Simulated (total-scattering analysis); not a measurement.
# Liquid LiBr: neighbours and angles

The sample is liquid LiBr at 1400 K, 600 atoms in a periodic box. The method: classical molecular dynamics, Lennard-Jones and Coulomb ion parameters for SPC/E (Joung and Cheatham, J. Phys. Chem. B 112, 9020 (2008)), full charges. The density is 1.91 g/cm³. All curves are averages over 8.4 ps. How it was made: 600 atoms placed at random at 2.19 g/cm³, melted at 1800 K for 8 ps, cooled at 100 K/ps. Whether it lies above its melting point isn't tested.

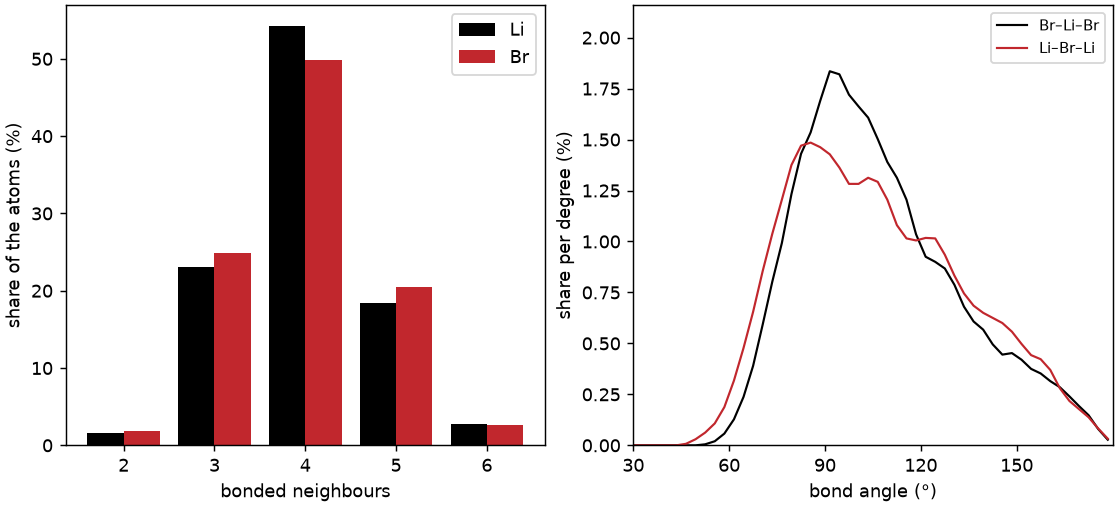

Two atoms count as bonded up to 3.96 Å for Li–Br, the first minimum of their pair function; no other pairs are counted. 54 % of the Li atoms have four neighbours (3.98 on average). 50 % of the Br atoms have four neighbours (3.98 on average). The Br–Li–Br angle is most common between 86° and 106°. The Li–Br–Li angle spreads widely and is most common between 76° and 110°.

Values given without a source come from calculations.

Cost of the run (LAMMPS, dynamics of 14125 steps in all, LiBr, 600 atoms): 19 s of wall time on 1 thread of Intel Xeon 6975P-C (Granite Rapids), shared host.
